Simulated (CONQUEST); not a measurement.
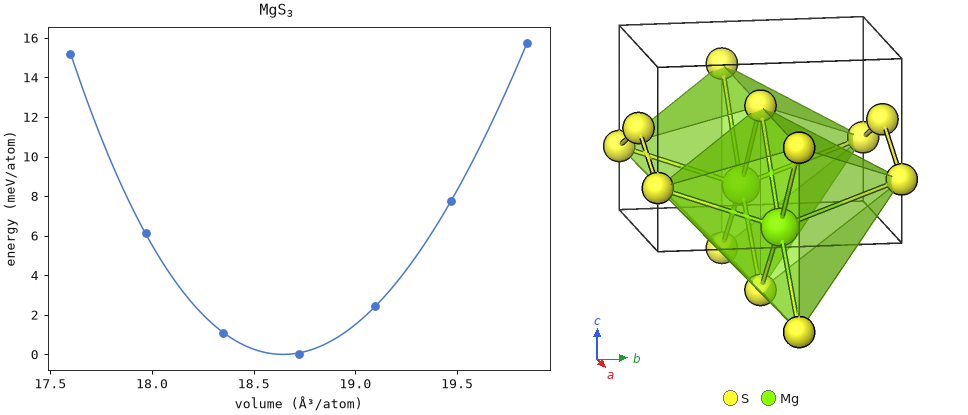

Figure. Energy against volume for MgS₃, space group Pmm2 (No. 25). The conventional cell is drawn beside the plot.

A third-order Birch–Murnaghan fit gives V0 = 18.64 Å³/atom, B0 = 74.1 GPa and B′ = 5.1. The energy is 15.21 meV/atom at volume 17.60 Å³/atom and 15.75 meV/atom at 19.84 Å³/atom; the lowest computed point is at volume 18.72 Å³/atom (0.00 meV/atom), in a single well.

Method: DFT in numerical atomic orbitals with pseudopotentials, no spin polarisation; energies at scaled volumes of the given cell, shape and fractions fixed, counted from the fit's minimum, third-order Birch-Murnaghan fit (CONQUEST 1.3). Level: PBEsol.

```csv
setting,value
k mesh,7×6×6
occupations,Fermi–Dirac
smearing width,0.05 eV
potentials,PseudoDojo NC PBEsol
program settings,"basis DZP, grid points 36,40,48"
```

Cell as given: a = 3.664 Å, b = 4.231 Å, c = 4.830 Å, α = 90.00°, β = 90.00°, γ = 90.00°; 4 atoms.

Limits of the calculation: shape and atomic fractions are frozen while scaling, which makes layered, chain and framework solids too stiff.

The PBEsol equation of state behind this needed 4.9 min (wall time) on one thread of Intel Xeon 6975P-C (Granite Rapids). The host was shared with other jobs, which can slow a run.
